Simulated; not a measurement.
# AgBr: the dielectric function

AgBr (space group Fm3̄m, No. 225), with a = 5.740 Å. The program computed the response with PBE, for independent particles, on a mesh of 8 × 8 × 8 k-points, with Gaussian lines of 0.25 eV full width.

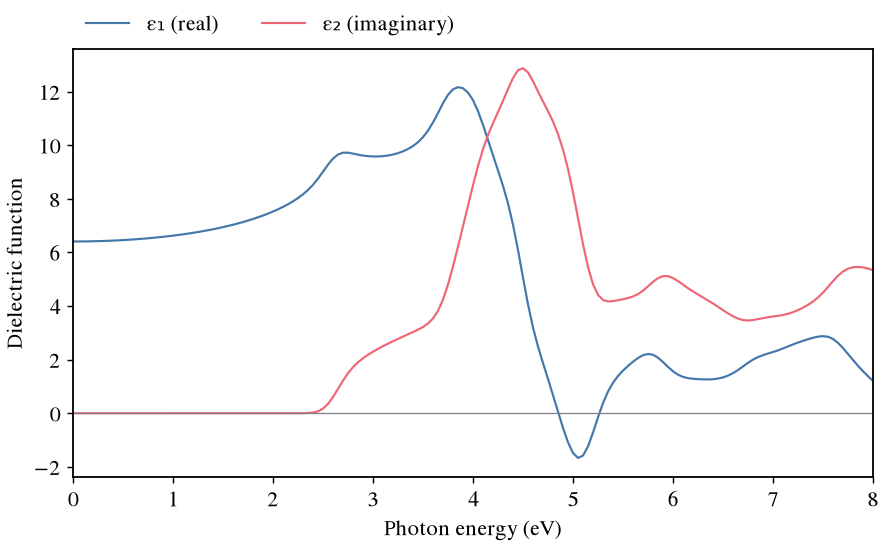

With the ions held still, the dielectric constant at zero frequency is 6.41; its root, 2.53, is the refractive index between the lattice vibrations and the gap. ε₂ is largest at 4.5 eV, where it reaches 12.9, with a further clear peak at 5.9 eV. ε₁ dips below zero between 4.9 and 5.3 eV. The smallest vertical gap on the mesh is 2.61 eV.

Small bumps, above all near the onset, can be left over from the k-mesh. The attraction between electron and hole is left out; it would move strength to lower energies. Local fields are left out too. The smallest gap of all, 0.75 eV on the mesh, is indirect; the weak absorption that sets in there needs phonons and is missing here. PBE as a rule gives too small gaps, so direct absorption probably starts at a higher energy in the real crystal.

Cost of the run (SCF and optical response, PBE, AgBr, 2 atoms, k-mesh 7×7×7, cutoff 420 eV, dense mesh 8×8×8): 5.3 s of wall time on 4 threads of Arm Neoverse V1, shared host.
